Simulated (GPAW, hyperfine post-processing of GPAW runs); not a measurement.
# Reading the 7Li spectrum of LiMnF4

Calculated values: DFT, revPBE+U, plane-wave PAW, GPAW setups, collinear spin, scalar-relativistic (GPAW), contact and point-dipole shifts scaled to 298 K with Θ = 0 K (a pure Curie law); spin-only moments, above the ordering temperature.

```
Mn F Li
1.0
     6.41783    0.00000    0.00000
     0.00000    6.70641    0.00000
     0.00000    0.00000    3.17153
Mn F Li
2 8 2
Direct
  0.50000 0.00000 0.00346
  0.00000 0.50000 0.99654
  0.78815 0.00000 0.99895
  0.21185 0.00000 0.99895
  0.00000 0.69232 0.49574
  0.50000 0.80768 0.50426
  0.00000 0.30768 0.49574
  0.50000 0.19232 0.50426
  0.71185 0.50000 0.00105
  0.28815 0.50000 0.00105
  0.50000 0.50000 0.51706
  0.00000 0.00000 0.48294
```

7Li MAS at 4.7 T (77.8 MHz), 20 kHz, 298 K; contact and dipolar shift alone, no orbital or quadrupolar part; lines under 1.5 % of the strongest are left out. Lines of the NMR spectrum (strongest = 100):

```csv
position (ppm),intensity
-825.2,2.8
-568.1,11
-310.9,37
-53.8,45
203.4,79
460.5,100
717.7,24
974.8,4.9
```

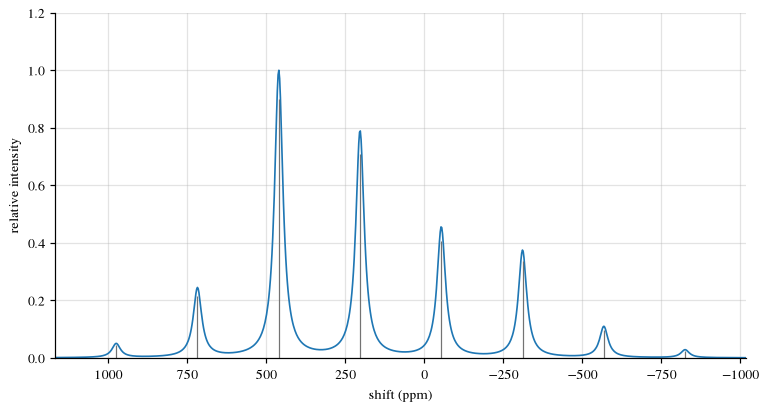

The NMR spectrum, broadened with Lorentzians of width 32 ppm; bars mark the lines.

Q: Find the isotropic shifts among the lines and assign them to the Li sites.

Sidebands are spaced by 257 ppm (the spinning rate over the resonance of 77.8 MHz). An isotropic line need not be the tallest: it is the area-weighted centre of its own family of sidebands, and the one that stays put when the rate is changed. Isotropic shifts: 203 ppm for atom 11 and the 1 atom equivalent to it (8 Mn through links of 128 to 131° (8)), reduced anisotropy -786 ppm.

Measured cost: 65 s on 4 MPI ranks of Arm Neoverse V1, shared host (GPAW, SCF, revPBE+U, spin-polarised, LiMnF4, 12 atoms, k-mesh 3×3×6, cutoff 500 eV).

[Logs are printed without paths, hosts, clocks, repeated set-up lines and the standing remarks that a program may print on its own settings, such as how far it seeks lower states.]

[Hosts, paths, dates, database ids (printed as entryN), source tags and the programs' standing remarks are cut or masked in the printed files.]
